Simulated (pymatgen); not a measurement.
# Replacing Fe by In in Cs₂LiFeC₆N₆: what the powder lines tell

Cs₂LiFeC₆N₆ (space group Fm3̄m, No. 225), with a = 10.571 Å. Kinematic patterns for neutrons of 1.1545 Å, with 50 % of the Fe atoms replaced at random by In. Each pattern is scaled to its strongest line.

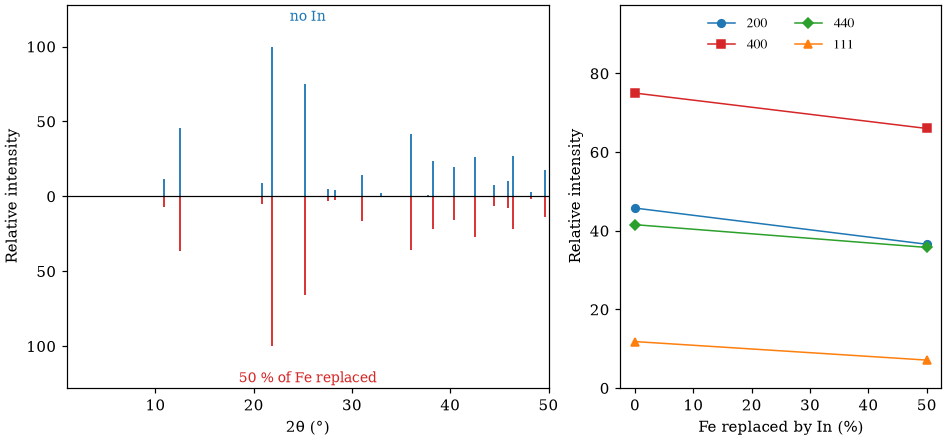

(200) at 12.54° changes most, from 46 % of the strongest line to 37 %. For neutrons Fe has a scattering length of 9.4 fm and In one of 4.1 fm, so the site's average goes to 6.8 fm. The cell was kept fixed, so the lines stay where they are; in a real solid solution the lattice constants would change too and shift them.

Unless a measurement is named, the values are calculated.

Wall times of the underlying runs (pymatgen, neutron powder pattern, Cs2LiFeC6N6): 2 runs, 1.6 s each, on 1 thread of Arm Neoverse V2, shared host.
